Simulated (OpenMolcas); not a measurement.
## Run report: Cr³⁺, multiconfigurational calculation

Cr³⁺, among 8 point charges of −1.6 e at 1.77 Å, cube (Oh), whose field is part of the energies. Computed at this level: state-averaged CASSCF, active space 3 electrons in the shell 3d, basis ANO-RCC-VDZP, DKH2 scalar Hamiltonian, spin-orbit coupling by RASSI with atomic mean-field integrals (OpenMolcas).

## Input
```
&GATEWAY
Coord
1

Cr 0.0 0.0 0.0
Basis=ANO-RCC-VDZP
Group=XYZ
NoMove
AngMom=0.0 0.0 0.0
AMFI
XField
4 Angstrom 0
1.021910 1.021910 1.021910 -1.600000
1.021910 1.021910 -1.021910 -1.600000
1.021910 -1.021910 1.021910 -1.600000
1.021910 -1.021910 -1.021910 -1.600000
&SEWARD
&RASSCF
FileOrb=start.orb
Symmetry=1
Spin=4
nActEl=3 0 0
Inactive=3 6
Ras2=5 0
CIRoot=10 10 1
SDav=10
CIMx=300
Iter=120 100
PrWF=0.3
OrbListing=Nothing
MaxOrb=0
>>> COPY $Project.JobIph JOB001
&RASSCF
FileOrb=start.orb
Symmetry=1
Spin=2
nActEl=3 0 0
Inactive=3 6
Ras2=5 0
CIRoot=40 40 1
SDav=40
CIMx=300
Iter=120 100
PrWF=0.3
OrbListing=Nothing
MaxOrb=0
>>> COPY $Project.JobIph JOB002
&RASSI
NrOfJobIphs=2 10 40
1 2 3 4 5 6 7 8 9 10
1 2 3 4 5 6 7 8 9 10 11 12 13 14 15 16 17 18 19 20 21 22 23 24 25 26 27
28 29 30 31 32 33 34 35 36 37 38 39 40
IphNames
JOB001
JOB002
EJob
SpinOrbit
DIPRint=1.0
SOCoupling=1000.0
Subsets=2
Property=9
'ANGMOM' 1 'ANGMOM' 2 'ANGMOM' 3 'MLTPL  1' 1 'MLTPL  1' 2 'MLTPL  1' 3
'AMFI' 1 'AMFI' 2 'AMFI' 3
SOProperty=3
'ANGMOM' 1 'ANGMOM' 2 'ANGMOM' 3
```

The file start.orb holds starting orbitals from an earlier step. A driver script formed the levels outside the program, from RASSI's spin-orbit matrix and the active-space energies, averaged over the components of each term or state.

Hardware: 1 thread of Intel Xeon (Sapphire Rapids), 64 GiB of memory available, shared host.

Launched with:
```bash
OMP_NUM_THREADS=1 MOLCAS_MEM=1689 MOLCAS_PROJECT=a pymolcas a.inp > a.log  # once for each step of the input, in one work folder
```

## The program's output (extracts)
```
--- SEWARD ---
Basis set label: CR.ANO-RCC...5S4P2D1F.

      Electronic valence basis set:
      ------------------
      Associated Effective Charge  24.000000 au
      Associated Actual Charge     24.000000 au
      Nuclear Model: Point charge

      Shell  nPrim  nBasis  Cartesian Spherical Contaminant
         s      21       5        X
         p      15       4        X
         d      10       2                 X
         f       6       1                 X
                  Relativistic Douglas-Kroll-Hess integrals:
                    - DKH order of Hamiltonian: 2
                    - DKH order of Properties : 0
                  Atomic mean-field integrals
--- RASSCF ---
Wave function specifications:
      -----------------------------

      Number of closed shell electrons          18
      Number of electrons in active shells       3
      Max number of holes in RAS1 space          0
      Max nr of electrons in RAS3 space          0
      Number of inactive orbitals                9
      Number of active orbitals                  5
      Number of secondary orbitals              20
      Spin quantum number                      1.5
      State symmetry                             1
Orbital specifications:
      -----------------------

      Symmetry species                           1   2
                                                ag  au
      Frozen orbitals                            0   0
      Inactive orbitals                          3   6
      Active orbitals                            5   0
      RAS1 orbitals                              0   0
      RAS2 orbitals                              5   0
      RAS3 orbitals                              0   0
      Secondary orbitals                         7  13
      Deleted orbitals                           0   0
      Number of basis functions                 15  19
      Number of CSFs                            10
      Number of root(s) required                10
      Iter CI   SX   CI       RASSCF       Energy    max ROT     max BLB   max BLB  Level Ln srch  Step   QN
          iter iter root      energy       change     param      element    value   shift minimum  type update
 Nr of preliminary CI iterations:   1
      Total energies have been shifted. Add                -1000.00 au
        1   1    7    0   -59.00700395    0.00E+00  -1.94E-01*   5  11 2 -3.84E-01*  0.33   0.00    SX    NO
        2   1    6    0   -59.21513053   -2.08E-01*  2.79E-02    6  12 2  1.68E-01*  0.59   0.00    SX    NO
        3   1    6    0   -59.22672864   -1.16E-02*  1.33E-02    3  12 2  1.62E-02*  0.53   0.00    SX    NO
        4   1    6    0   -59.22741399   -6.85E-04*  1.33E-03    4  10 2  1.05E-02*  0.55   0.00    SX    NO
        5   1    5    0   -59.22746314   -4.91E-05* -9.92E-04    7  14 1  9.66E-04*  0.54   0.98    QN   YES
        6   1    4    0   -59.22746705   -3.91E-06*  1.94E-04    5  12 1  1.55E-04*  0.54   1.19    QN   YES
        7   1    4    0   -59.22746716   -1.10E-07*  3.95E-06    4   7 2 -2.07E-05   0.54   1.01    QN   YES
        8   1    3    0   -59.22746716   -3.76E-10  -1.68E-06    4   7 2 -5.96E-06   0.54   1.39    QN   YES
      Convergence after  8 iterations
        9   1    3    0   -59.22746716   -3.55E-11  -1.68E-06    3   9 1  2.15E-07   0.54   1.39    QN   YES
      Natural orbitals and occupation numbers for root  1
      sym 1:   1.000000   0.103022   0.896978   0.103022   0.896978
      Natural orbitals and occupation numbers for root  2
      sym 1:   0.044858   0.044858   1.000000   0.955142   0.955142
      Natural orbitals and occupation numbers for root  3
      sym 1:   1.000000   0.948962   0.051038   0.051038   0.948962
::    RASSCF root number  1 Total energy:  -1059.27039769
::    RASSCF root number  2 Total energy:  -1059.27039769
::    RASSCF root number  3 Total energy:  -1059.27039769
::    RASSCF root number  4 Total energy:  -1059.24501868
::    RASSCF root number  5 Total energy:  -1059.24501868
::    RASSCF root number  6 Total energy:  -1059.24501868
::    RASSCF root number  7 Total energy:  -1059.21377904
::    RASSCF root number  8 Total energy:  -1059.17154782
::    RASSCF root number  9 Total energy:  -1059.17154782
::    RASSCF root number 10 Total energy:  -1059.17154782
--- RASSCF ---
Wave function specifications:
      -----------------------------

      Number of closed shell electrons          18
      Number of electrons in active shells       3
      Max number of holes in RAS1 space          0
      Max nr of electrons in RAS3 space          0
      Number of inactive orbitals                9
      Number of active orbitals                  5
      Number of secondary orbitals              20
      Spin quantum number                      0.5
      State symmetry                             1
Orbital specifications:
      -----------------------

      Symmetry species                           1   2
                                                ag  au
      Frozen orbitals                            0   0
      Inactive orbitals                          3   6
      Active orbitals                            5   0
      RAS1 orbitals                              0   0
      RAS2 orbitals                              5   0
      RAS3 orbitals                              0   0
      Secondary orbitals                         7  13
      Deleted orbitals                           0   0
      Number of basis functions                 15  19
      Number of CSFs                            40
      Number of root(s) required                40
      Iter CI   SX   CI       RASSCF       Energy    max ROT     max BLB   max BLB  Level Ln srch  Step   QN
          iter iter root      energy       change     param      element    value   shift minimum  type update
 Nr of preliminary CI iterations:   1
      Total energies have been shifted. Add                -1000.00 au
        1   1    3    0   -59.11361719    0.00E+00   1.41E-02    7  14 1 -1.38E-02*  0.54   0.00    SX    NO
        2   1    6    0   -59.11470246   -1.09E-03* -1.28E-03    5  10 2 -1.28E-02*  0.52   0.00    SX    NO
        3   1    5    0   -59.11479524   -9.28E-05* -1.09E-03    7  14 1 -1.06E-03*  0.52   0.00    SX    NO
        4   1    5    0   -59.11480385   -8.61E-06*  1.40E-04    5  10 2 -1.02E-03*  0.52   0.00    SX    NO
        5   1    4    0   -59.11480469   -8.36E-07*  1.36E-04    3  10 1 -1.48E-04*  0.52   1.31    QN   YES
        6   1    3    0   -59.11480478   -9.28E-08*  1.09E-05    3  10 2  1.38E-05   0.52   0.95    QN   YES
        7   1    3    0   -59.11480478   -5.54E-10   6.44E-07    5  10 2  2.37E-06   0.52   1.00    QN   YES
      Convergence after  7 iterations
        8   1    3    0   -59.11480478   -6.59E-12   6.44E-07    5  10 2  4.15E-07   0.52   1.00    QN   YES
      Natural orbitals and occupation numbers for root  1
      sym 1:   0.051699   1.841126   0.082285   0.042346   0.982546
      Natural orbitals and occupation numbers for root  2
      sym 1:   0.065854   0.035268   0.982546   0.075207   1.841126
      Natural orbitals and occupation numbers for root  3
      sym 1:   0.174767   1.442876   0.173470   0.838977   0.369910
::    RASSCF root number  1 Total energy:  -1059.20853472
::    RASSCF root number  2 Total energy:  -1059.20853472
::    RASSCF root number  3 Total energy:  -1059.18710793
::    RASSCF root number  4 Total energy:  -1059.18710793
::    RASSCF root number  5 Total energy:  -1059.18710793
::    RASSCF root number  6 Total energy:  -1059.18478630
::    RASSCF root number  7 Total energy:  -1059.18478630
::    RASSCF root number  8 Total energy:  -1059.18478630
::    RASSCF root number  9 Total energy:  -1059.16391710
::    RASSCF root number 10 Total energy:  -1059.16277078
::    RASSCF root number 11 Total energy:  -1059.16277078
::    RASSCF root number 12 Total energy:  -1059.16277078
::    RASSCF root number 13 Total energy:  -1059.15128377
::    RASSCF root number 14 Total energy:  -1059.15128377
::    RASSCF root number 15 Total energy:  -1059.15128377
::    RASSCF root number 16 Total energy:  -1059.14442683
::    RASSCF root number 17 Total energy:  -1059.14442683
::    RASSCF root number 18 Total energy:  -1059.14442683
::    RASSCF root number 19 Total energy:  -1059.13474960
::    RASSCF root number 20 Total energy:  -1059.13474960
::    RASSCF root number 21 Total energy:  -1059.12214759
::    RASSCF root number 22 Total energy:  -1059.12214759
::    RASSCF root number 23 Total energy:  -1059.12214759
::    RASSCF root number 24 Total energy:  -1059.12028880
::    RASSCF root number 25 Total energy:  -1059.12028880
::    RASSCF root number 26 Total energy:  -1059.12028880
::    RASSCF root number 27 Total energy:  -1059.11905708
::    RASSCF root number 28 Total energy:  -1059.11905708
::    RASSCF root number 29 Total energy:  -1059.07277075
::    RASSCF root number 30 Total energy:  -1059.07277075
--- RASSI ---
SPIN-FREE ENERGIES:
  (Shifted by EMIN (a.u.) =      -1059.2703976859)

 SF State       Relative EMIN(au)   Rel lowest level(eV)    D:o, cm**(-1)      L_eff

     1             0.0000000000        0.0000000000              0.0000         3.0
     2             0.0000000000        0.0000000000              0.0000         3.0
     3             0.0000000000        0.0000000000              0.0000         3.0
     4             0.0253790061        0.6905979363           5570.0480         3.0
     5             0.0253790061        0.6905979363           5570.0480         3.0
     6             0.0253790061        0.6905979363           5570.0480         3.0
     7             0.0566186495        1.5406719407          12426.3572         3.0
    11             0.0618629691        1.6833771470          13577.3523         4.0
    12             0.0618629691        1.6833771470          13577.3523         4.0
    13             0.0832897528        2.2664296335          18279.9878         3.9
    14             0.0832897528        2.2664296335          18279.9878         3.9
    15             0.0832897528        2.2664296335          18279.9878         3.9
    16             0.0856113820        2.3296043819          18789.5265         4.3
    17             0.0856113820        2.3296043819          18789.5265         4.3
    18             0.0856113820        2.3296043819          18789.5265         4.3
    10             0.0988498632        2.6898418080          21695.0373         1.0
     8             0.0988498632        2.6898418080          21695.0373         1.0
     9             0.0988498632        2.6898418080          21695.0373         1.0
    19             0.1064805883        2.8974844151          23369.7879         4.0
    20             0.1076269035        2.9286772427          23621.3750         2.9
    21             0.1076269035        2.9286772427          23621.3750         2.9
    22             0.1076269035        2.9286772427          23621.3750         2.9
    23             0.1191139198        3.2412548789          26142.4836         4.4
    24             0.1191139198        3.2412548789          26142.4836         4.4
    25             0.1191139198        3.2412548789          26142.4836         4.4
    26             0.1259708544        3.4278415743          27647.4068         4.7
    27             0.1259708544        3.4278415743          27647.4068         4.7
    28             0.1259708544        3.4278415743          27647.4068         4.7
    29             0.1356480884        3.6911725274          29771.3142         4.3
    30             0.1356480884        3.6911725274          29771.3142         4.3
    31             0.1482500976        4.0340906655          32537.1355         3.2
    32             0.1482500976        4.0340906655          32537.1355         3.2
    33             0.1482500976        4.0340906655          32537.1355         3.2
    34             0.1501088908        4.0846710057          32945.0935         4.2
    35             0.1501088908        4.0846710057          32945.0935         4.2
    36             0.1501088908        4.0846710057          32945.0935         4.2
    37             0.1513406014        4.1181875597          33215.4227         3.2
    38             0.1513406014        4.1181875597          33215.4227         3.2
    39             0.1976269312        5.3777027562          43374.0979         3.0
    40             0.1976269312        5.3777027562          43374.0979         3.0
Eigenvalues of complex Hamiltonian:
   -----------------------------------
  (Shifted by EMIN (a.u.) =      -1059.2703976859)

 SO State       Relative EMIN(au)   Rel lowest level(eV)    D:o, cm**(-1)     J-value

     1            -0.0011825390        0.0000000000              0.0000         2.1
     2            -0.0011825390        0.0000000000              0.0000         2.1
     3            -0.0011825390        0.0000000000              0.0000         2.2
     4            -0.0011825390        0.0000000000              0.0000         2.2
     5            -0.0010423616        0.0038144202             30.7654         2.3
     6            -0.0010423616        0.0038144202             30.7654         2.3
     7             0.0005655306        0.0475673969            383.6569         2.9
     8             0.0005655306        0.0475673969            383.6569         2.8
     9             0.0005655306        0.0475673969            383.6569         3.0
    10             0.0005655306        0.0475673969            383.6569         3.2
    11             0.0016081113        0.0759374612            612.4769         3.4
    12             0.0016081113        0.0759374612            612.4769         3.4
    13             0.0247882047        0.7066999384           5699.9194         2.5
    14             0.0247882047        0.7066999384           5699.9194         2.5
    15             0.0250475686        0.7137575889           5756.8432         2.7
    16             0.0250475686        0.7137575889           5756.8432         2.6
    17             0.0250475686        0.7137575889           5756.8432         2.7
    18             0.0250475686        0.7137575889           5756.8432         2.6
    19             0.0257233859        0.7321475129           5905.1679         2.9
    20             0.0257233859        0.7321475129           5905.1679         2.9
    21             0.0258079444        0.7344484685           5923.7264         3.2
    22             0.0258079444        0.7344484685           5923.7264         3.3
    23             0.0258079444        0.7344484685           5923.7264         2.8
    24             0.0258079444        0.7344484685           5923.7264         2.7
    25             0.0566466004        1.5736110480          12692.0290         2.7
    26             0.0566466004        1.5736110480          12692.0290         3.0
    27             0.0566466004        1.5736110480          12692.0290         3.0
    28             0.0566466004        1.5736110480          12692.0290         2.7
    29             0.0617935994        1.7136680258          13821.6648         3.4
    30             0.0617935994        1.7136680258          13821.6648         3.4
    31             0.0617935994        1.7136680258          13821.6648         2.9
    32             0.0617935994        1.7136680258          13821.6648         2.9
    33             0.0824976800        2.2770547589          18365.6852         2.8
    34             0.0824976800        2.2770547589          18365.6852         2.8
    35             0.0835324041        2.3052110368          18592.7809         3.6
    36             0.0835324041        2.3052110368          18592.7809         3.6
    37             0.0835324041        2.3052110368          18592.7809         3.0
    38             0.0835324041        2.3052110368          18592.7809         3.0
    39             0.0848402004        2.3407979859          18879.8090         3.5
    40             0.0848402004        2.3407979859          18879.8090         3.5
    41             0.0861771102        2.3771771554          19173.2268         3.8
Weights of the five most important spin-orbit-free states for each spin-orbit state.

 SO State  Total energy (au)           Spin-free states, spin, and weights
 -------------------------------------------------------------------------------------------------------
    1        -0.001183       3 1.5  0.5035    2 1.5  0.3256    1 1.5  0.1656    6 1.5  0.0022    4 1.5  0.0019
    2        -0.001183       3 1.5  0.4989    2 1.5  0.3396    1 1.5  0.1562    6 1.5  0.0023    4 1.5  0.0019
    3        -0.001183       1 1.5  0.4951    2 1.5  0.3344    3 1.5  0.1651    5 1.5  0.0026    4 1.5  0.0011
    4        -0.001183       1 1.5  0.5093    2 1.5  0.3266    3 1.5  0.1587    5 1.5  0.0026    4 1.5  0.0012
    5        -0.001042       2 1.5  0.3330    3 1.5  0.3330    1 1.5  0.3330    5 1.5  0.0003    4 1.5  0.0003
    6        -0.001042       1 1.5  0.3330    2 1.5  0.3330    3 1.5  0.3330    5 1.5  0.0003    4 1.5  0.0003
    7         0.000566       3 1.5  0.5790    1 1.5  0.2881    2 1.5  0.1299    6 1.5  0.0009    5 1.5  0.0009
    8         0.000566       2 1.5  0.5922    3 1.5  0.2276    1 1.5  0.1772    6 1.5  0.0009    5 1.5  0.0009
    9         0.000566       2 1.5  0.5239    1 1.5  0.3741    3 1.5  0.0989    4 1.5  0.0009    5 1.5  0.0009
   10         0.000566       1 1.5  0.4898    3 1.5  0.4238    2 1.5  0.0833    4 1.5  0.0009    5 1.5  0.0009
   11         0.001608       1 1.5  0.3329    3 1.5  0.3329    2 1.5  0.3329    6 1.5  0.0003    4 1.5  0.0003
   12         0.001608       1 1.5  0.3329    3 1.5  0.3329    2 1.5  0.3329    5 1.5  0.0003    6 1.5  0.0003
```

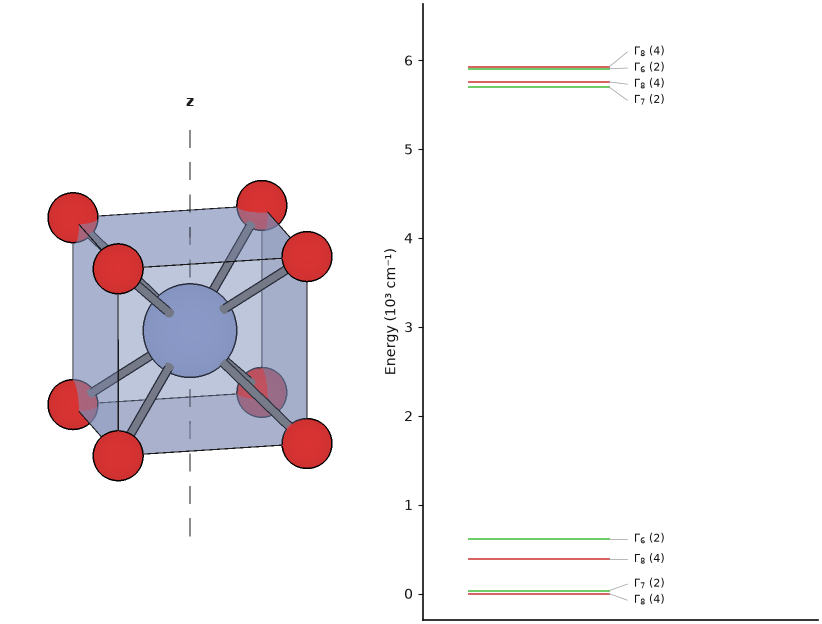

Cr³⁺ (3d³) among 8 point charges of −1.6 e at 1.77 Å, arranged as: cube (Oh), with its levels. Labels give the representation in O, Td, D4 or D3 as the site allows (double group for half-integer spin) where it could be assigned and, in brackets, the degeneracy; spin-free states, where drawn, share the zero of the spin-orbit levels. The ground level is Γ₈, 4-fold degenerate, 100 % from states of spin multiplicity 4. The next level lies at 31 cm⁻¹ (Γ₇).

## Results in brief

| quantity | value |
| --- | --- |
| outcome | converged |
| energy of the lowest spin-free term | −1059.27040 hartree |
| energy of the lowest spin-orbit level | −1059.27158 hartree |
| largest spread among components of a term | 0.0 cm⁻¹ |
| wall time | 11 s |

## Remarks

Without dynamic correlation the splittings between terms come out too large, often by 20 to 50 %. To bear in mind: point charges lack covalency, field too small at true ligand charges.
